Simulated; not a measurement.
# AlGeH (triplet): from Hartree-Fock to the top rungs at a displaced geometry (v2), cc-pVDZ, part 2 of 2

Gaussian basis; cc-pVDZ, core rule «outside noble gas», up to 19 orbitals frozen. The steps go on from the part before.

**8. CCSDT(Q) on UHF**

in.yaml

```yaml
crystal:
  periodic: [false, false, false]
  atoms:
    - {symbol: Ge, position_ang: [0.084376, 0.005225, 2.120991]}
    - {symbol: Al, position_ang: [-0.080498, 0.013599, -0.255859]}
    - {symbol: H, position_ang: [-0.003878, -0.018825, -1.865132]}
basis:
  gaussian: {orbitals: cc-pVDZ}
magnetization: {spin_polarized: true, initial_magnetization: 2}
correlation: {method: ccsdt_q, electrons: outside_noble_gas}
```

Run with:

```
$ dft run in.yaml --threads 1 --pin off --events-out ev --progress --plain --max-ram 2393MiB
```

The program printed (excerpt; [...] marks lines left out):

```text
Functional definition: HF
  name "HF"
  cite "Fock, Z. Phys. 61, 126 (1930) doi:10.1007/BF01340294"
  parent pbe
[...]
938 factors; integrals over basis functions are off by at most 1.3e-7 eV
[...]
mean field -63070.25573869 eV, -2317.7891478421 hartree, gradient 2.5e-6 eV, S^2 2.020850; 6 other end points of the search recorded, 0 dependent functions left out
determinant -63070.25573869 eV, -2317.7891478421 hartree, with singles and doubles -63074.05286755 eV, -2317.9286897538 hartree
determinant -63068.50815600 eV, -2317.7249253629 hartree, with singles and doubles -63072.28540096 eV, -2317.8637365549 hartree
determinant -63068.49468597 eV, -2317.7244303481 hartree, with singles and doubles -63072.19851157 eV, -2317.8605434286 hartree
determinant -63067.97553390 eV, -2317.7053518617 hartree, with singles and doubles -63071.54748672 eV, -2317.8366187067 hartree
determinant -63067.85641170 eV, -2317.7009742014 hartree, with singles and doubles -63071.45494431 eV, -2317.8332178356 hartree
19 core orbitals not correlated: weight in the atoms' cores, before any rotation towards them, 1.000 or more for the frozen orbitals, at most 0.000 for the correlated occupied ones
reference -63070.25573869 eV, -2317.7891478421 hartree; 5, 3 occupied and 26, 28 virtual orbitals, 938 factors
second order -2.99357766 eV of doubles, -0.00000000 eV of singles
cycle   1  -3.54388356 eV  change   -5.5e-1 eV  update   8.8e-2
[...]
cycle  20  -3.99163396 eV  change   -2.0e-7 eV  update   6.6e-7
perturbative correction -0.01115690 eV, -0.0004100087 hartree
Total energy: -63074.25852956 eV, -2317.9362476933 hartree
```

Run time: 12 s. Hardware: 1 thread of Arm Neoverse V1, shared host.

From the report: ⟨S²⟩ of the determinant 2.021 (pure triplet: 2.00); correlation -4.0028 eV; T1 0.029; largest double amplitude 0.08.

**9. CASSCF and MRCISD+Q, 8 electrons in 9 orbitals**

in.yaml

```yaml
crystal:
  periodic: [false, false, false]
  atoms:
    - {symbol: Ge, position_ang: [0.084376, 0.005225, 2.120991]}
    - {symbol: Al, position_ang: [-0.080498, 0.013599, -0.255859]}
    - {symbol: H, position_ang: [-0.003878, -0.018825, -1.865132]}
basis:
  gaussian: {orbitals: cc-pVDZ}
magnetization: {spin_polarized: false, initial_magnetization: 2}
correlation: {method: fic_mrcisd_q, electrons: outside_noble_gas, active_space: {window: {electrons: 8, orbitals: 9}, shells: [{species: Al, l: s, shell: 3}, {species: Al, l: p, shell: 3}, {species: Ge, l: s, shell: 4}, {species: Ge, l: p, shell: 4}, {species: H, l: s, shell: 1}]}}
```

Same command.

The program printed (excerpt; [...] marks lines left out):

```text
Functional definition: HF
  name "HF"
  cite "Fock, Z. Phys. 61, 126 (1930) doi:10.1007/BF01340294"
  parent pbe
[...]
938 factors; integrals over basis functions are off by at most 1.3e-7 eV
[...]
mean field -63070.16552182 eV, -2317.7858324333 hartree, gradient 3.6e-6 eV, S^2 2.000000; 0 other end points of the search recorded, 0 dependent functions left out
reference -63070.16552182 eV, -2317.7858324333 hartree; 24, 22 occupied and 26, 28 virtual orbitals, 938 factors
state -63071.84344410 eV, -2317.8474949398 hartree
contracted CI cycle   1: correlation 0.00000000 eV, 0.0000000000 hartree, residual 9.56e0 eV
contracted CI cycle   2: correlation -2.15403294 eV, -0.0791592504 hartree, residual 2.10e0 eV
contracted CI cycle   3: correlation -2.25389598 eV, -0.0828291495 hartree, residual 4.76e-1 eV
contracted CI cycle   4: correlation -2.25918265 eV, -0.0830234309 hartree, residual 1.27e-1 eV
contracted CI cycle   5: correlation -2.25953396 eV, -0.0830363413 hartree, residual 3.31e-2 eV
contracted CI cycle   6: correlation -2.25955714 eV, -0.0830371932 hartree, residual 9.63e-3 eV
contracted CI cycle   7: correlation -2.25955908 eV, -0.0830372647 hartree, residual 2.67e-3 eV
contracted CI cycle   8: correlation -2.25955924 eV, -0.0830372705 hartree, residual 7.29e-4 eV
state -63071.84344410 eV, -2317.8474949398 hartree; corrected -63074.25116048 eV, -2317.9359768847 hartree
Total energy: -63074.25116048 eV, -2317.9359768847 hartree
Checks for a lower state left out: starts, orbital_swaps
```

It took 7 s on 1 thread of Arm Neoverse V1, shared host; peak memory 0.34 GiB.

From the report: 7,840 determinants; active occupations 1.98, 1.97, 1.92, 0.99, 0.99, 0.05, 0.04, 0.04, 0.02.

**10. CASSCF and MRCISD+Q(relaxed), 8 electrons in 9 orbitals**

in.yaml

```yaml
crystal:
  periodic: [false, false, false]
  atoms:
    - {symbol: Ge, position_ang: [0.084376, 0.005225, 2.120991]}
    - {symbol: Al, position_ang: [-0.080498, 0.013599, -0.255859]}
    - {symbol: H, position_ang: [-0.003878, -0.018825, -1.865132]}
basis:
  gaussian: {orbitals: cc-pVDZ}
magnetization: {spin_polarized: false, initial_magnetization: 2}
correlation: {method: fic_mrcisd_q_relaxed, electrons: outside_noble_gas, active_space: {window: {electrons: 8, orbitals: 9}, shells: [{species: Al, l: s, shell: 3}, {species: Al, l: p, shell: 3}, {species: Ge, l: s, shell: 4}, {species: Ge, l: p, shell: 4}, {species: H, l: s, shell: 1}]}}
```

Launched as before.

The program printed (excerpt; [...] marks lines left out):

```text
Functional definition: HF
  name "HF"
  cite "Fock, Z. Phys. 61, 126 (1930) doi:10.1007/BF01340294"
  parent pbe
[...]
938 factors; integrals over basis functions are off by at most 1.3e-7 eV
[...]
mean field -63070.16552182 eV, -2317.7858324333 hartree, gradient 3.6e-6 eV, S^2 2.000000; 0 other end points of the search recorded, 0 dependent functions left out
reference -63070.16552182 eV, -2317.7858324333 hartree; 24, 22 occupied and 26, 28 virtual orbitals, 938 factors
state -63071.84344410 eV, -2317.8474949398 hartree
contracted CI cycle   1: correlation 0.00000000 eV, 0.0000000000 hartree, residual 9.56e0 eV
contracted CI cycle   2: correlation -2.15403294 eV, -0.0791592504 hartree, residual 2.23e0 eV
contracted CI cycle   3: correlation -2.26881120 eV, -0.0833772738 hartree, residual 7.16e-1 eV
contracted CI cycle   4: correlation -2.28067021 eV, -0.0838130842 hartree, residual 2.81e-1 eV
contracted CI cycle   5: correlation -2.28271868 eV, -0.0838883644 hartree, residual 1.26e-1 eV
contracted CI cycle   6: correlation -2.28313439 eV, -0.0839036413 hartree, residual 6.00e-2 eV
contracted CI cycle   7: correlation -2.28322205 eV, -0.0839068628 hartree, residual 2.90e-2 eV
contracted CI cycle   8: correlation -2.28324005 eV, -0.0839075242 hartree, residual 1.28e-2 eV
contracted CI cycle   9: correlation -2.28324364 eV, -0.0839076560 hartree, residual 5.50e-3 eV
contracted CI cycle  10: correlation -2.28324433 eV, -0.0839076816 hartree, residual 2.71e-3 eV
contracted CI cycle  11: correlation -2.28324452 eV, -0.0839076884 hartree, residual 1.44e-3 eV
contracted CI cycle  12: correlation -2.28324457 eV, -0.0839076905 hartree, residual 7.90e-4 eV
state -63071.84344410 eV, -2317.8474949398 hartree; corrected -63074.28070739 eV, -2317.9370627137 hartree
Total energy: -63074.28070739 eV, -2317.9370627137 hartree
Checks for a lower state left out: starts, orbital_swaps
```

Wall time 8 s (1 thread of Arm Neoverse V1, shared host); peak memory 0.34 GiB.

From the report: 7,840 determinants; active occupations 1.98, 1.97, 1.92, 0.99, 0.99, 0.05, 0.04, 0.04, 0.02.

**11. CASSCF and NEVPT2, 8 electrons in 9 orbitals**

in.yaml

```yaml
crystal:
  periodic: [false, false, false]
  atoms:
    - {symbol: Ge, position_ang: [0.084376, 0.005225, 2.120991]}
    - {symbol: Al, position_ang: [-0.080498, 0.013599, -0.255859]}
    - {symbol: H, position_ang: [-0.003878, -0.018825, -1.865132]}
basis:
  gaussian: {orbitals: cc-pVDZ}
magnetization: {spin_polarized: false, initial_magnetization: 2}
correlation: {method: sc_nevpt2, electrons: outside_noble_gas, active_space: {window: {electrons: 8, orbitals: 9}, shells: [{species: Al, l: s, shell: 3}, {species: Al, l: p, shell: 3}, {species: Ge, l: s, shell: 4}, {species: Ge, l: p, shell: 4}, {species: H, l: s, shell: 1}]}}
```

The command is unchanged.

The program printed:

```text
Functional definition: HF
  name "HF"
  cite "Fock, Z. Phys. 61, 126 (1930) doi:10.1007/BF01340294"
  parent pbe
  exchange = exact_x
  correlation = 0
938 factors; integrals over basis functions are off by at most 1.3e-7 eV
mean field evaluation 1: about -63069.7323 eV, gradient 6.9e0 eV
mean field evaluation 2: about -63069.7347 eV, gradient 6.9e0 eV
mean field evaluation 4: about -63070.1608 eV, gradient 5.9e-1 eV
mean field evaluation 8: about -63070.1655 eV, gradient 1.9e-3 eV
mean field -63070.16552182 eV, -2317.7858324333 hartree, gradient 3.6e-6 eV, S^2 2.000000; 0 other end points of the search recorded, 0 dependent functions left out
reference -63070.16552182 eV, -2317.7858324333 hartree; 24, 22 occupied and 26, 28 virtual orbitals, 938 factors
state -63071.84344410 eV, -2317.8474949398 hartree
state -63071.84344410 eV, -2317.8474949398 hartree; corrected -63073.59365249 eV, -2317.9118139118 hartree
Total energy: -63073.59365249 eV, -2317.9118139118 hartree
Checks for a lower state left out: starts, orbital_swaps
```

Wall time 5 s (1 thread of Arm Neoverse V1, shared host).

From the report: 7,840 determinants; active occupations 1.98, 1.97, 1.92, 0.99, 0.99, 0.05, 0.04, 0.04, 0.02.

**12. Natural occupations**

Natural occupations of the CASSCF valence state about the gap (report; correlated orbitals 1 to 9): 1.979, 1.972, 1.924, 0.991, 0.991, 0.055, 0.036, 0.035, 0.018. The count of effectively unpaired electrons, Σ n²(2 − n)², is 2.05; a single determinant of this spin has 2.

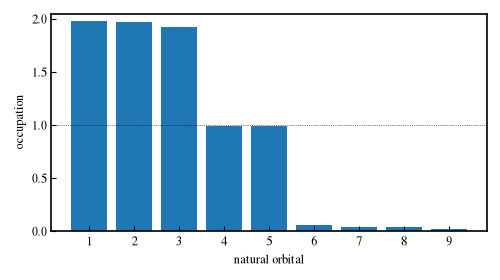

Natural occupations of the CASSCF valence state.

**13. All levels against the top one**

The yardstick is UCCSDT(Q), where the cluster series has nearly closed. Rows without a time come out of other runs: HF, MP2 and CCSD of CCSD(T), CCSDT of CCSDT(Q), CASSCF and MRCISD of the multireference runs. The times of RCCSD(T), UCCSD(T) include forces.

Differences are taken before rounding.

```csv
method,energy from the lowest RHF (meV),from UCCSDT(Q) (meV),time
RHF,0.0,+4093.0,
UHF,-90.2,+4002.8,
RMP2,-3108.8,+984.3,
UMP2,-3083.8,+1009.3,
CISD,-3651.2,+441.8,1.3 s
RCCSD,-3882.2,+210.9,
UCCSD,-3887.8,+205.2,
RCCSD(T),-4038.1,+54.9,4.1 s
UCCSD(T),-4041.3,+51.7,4.7 s
BCCD(T),-4036.2,+56.9,2.6 s
RCCSDT,-4077.8,+15.2,
UCCSDT,-4081.9,+11.2,
RCCSDT(Q),-4088.2,+4.8,12 s
UCCSDT(Q),-4093.0,0,12 s
CASSCF valence,-1678.0,+2415.1,
NEVPT2 valence,-3428.2,+664.9,5 s
MRCISD valence,-3937.5,+155.5,
MRCISD+Q valence,-4085.7,+7.4,7 s
MRCISD+Q(relaxed) valence,-4115.2,-22.2,8 s
```

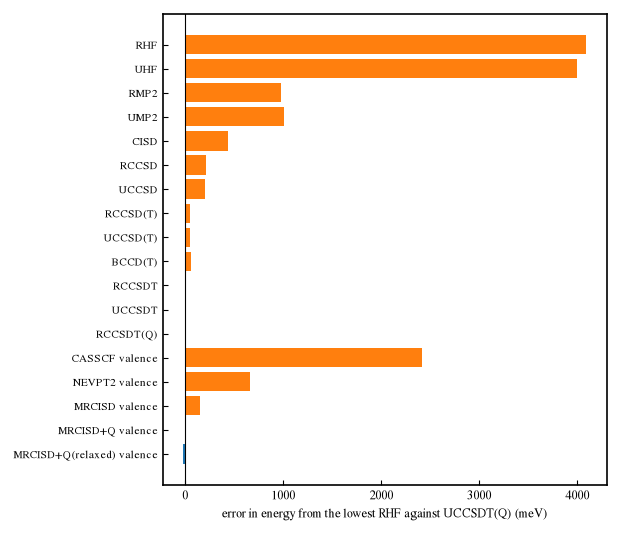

Deviations from UCCSDT(Q), method by method.

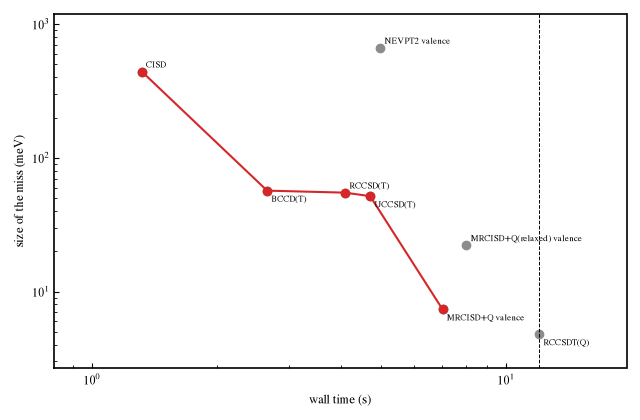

Miss against cost. Red marks the levels that no quicker level drawn beats (of those quicker than the yardstick), and the dashed line is the time of UCCSDT(Q). Times are from a shared host.

**14. Results**

What follows sums up all 2 parts.

```
                                quantity                                                                   value
          UCCSDT(Q) below the RHF energy                                                              -4.0930 eV
                     RMP2 from UCCSDT(Q)                                                              +984.3 meV
                     UMP2 from UCCSDT(Q)                                                             +1009.3 meV
                    RCCSD from UCCSDT(Q)                                                              +210.9 meV
                 RCCSD(T) from UCCSDT(Q)                                                               +54.9 meV
                 UCCSD(T) from UCCSDT(Q)                                                               +51.7 meV
                RCCSDT(Q) from UCCSDT(Q)                                                                +4.8 meV
           NEVPT2 valence from UCCSDT(Q)                                                              +664.9 meV
         MRCISD+Q valence from UCCSDT(Q)                                                                +7.4 meV
MRCISD+Q(relaxed) valence from UCCSDT(Q)                                                               -22.2 meV
       levels within 1 kcal/mol (43 meV)  RCCSDT, UCCSDT, RCCSDT(Q), MRCISD+Q valence, MRCISD+Q(relaxed) valence
                           T1 diagnostic                                                                   0.025
          effectively unpaired electrons                                                                    2.05
```

What this shows: RCCSD(T) lands +54.9 meV from the yardstick (1.3 % of the correlation energy). One determinant dominates. Of the multireference levels listed MRCISD+Q valence comes nearest in total energy (+7.4 meV), which doesn't show that its space is the better one. These misses are within one basis, not against nature; the frozen cores of restricted and unrestricted runs differ, which can shift their rows.

MRCISD+Q valence reaches 7.4 meV from the reference in 7 s, where UCCSDT(Q) took 12 s; the quickest level in the cost chart, CISD, takes 1.3 s and misses by 441.8 meV.
